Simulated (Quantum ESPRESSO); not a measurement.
# Zone-centre vibrations of TlCl

TlCl in the cubic space group Pm3̄m, with a = 3.769 Å. The modes were computed with PBEsol in Quantum ESPRESSO, at the computed lattice constants. Each line is drawn with a width of 4 cm⁻¹, chosen for the plot; the lines are those of transverse modes, and the longitudinal ones of polar modes lie higher.

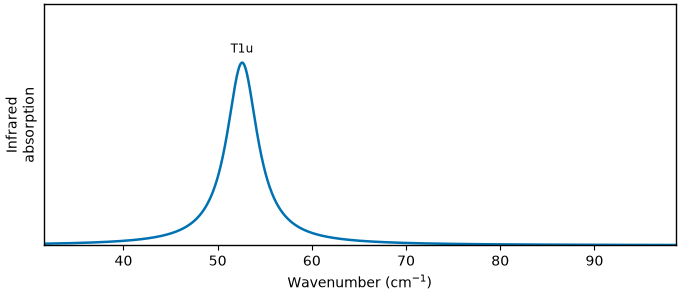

With two atoms in the primitive cell there are 3 optical modes. The two transverse ones lie at 52.6 cm⁻¹; the longitudinal one is lifted by its electric field.

The lowest polar modes of TlCl at the zone centre depend strongly on volume, functional and k-points, so their values here are no measure of the real ones.

Wall times in the study that this comes from, which may hold more runs than are used here (PBEsol, TlCl, 2 atoms, k-mesh 6×6×6, cutoff 62 Ry), on shared hosts:

| program | run | hardware | wall time |
| --- | --- | --- | --- |
| Quantum ESPRESSO's pw.x | SCF | 4 MPI ranks of Intel Xeon at 2.70GHz | 4.8 s |
| Quantum ESPRESSO's ph.x | phonons by linear response | 4 MPI ranks of Intel Xeon at 2.70GHz | 66 s |
| Quantum ESPRESSO's dynmat.x | zone-centre modes, IR and Raman | 1 thread of Intel Xeon at 2.70GHz | 0.7 s |

Each time is that of one step. Some steps read the files of earlier runs, which need not all be listed here.

[This study's Quantum ESPRESSO runs used version 7.5.]
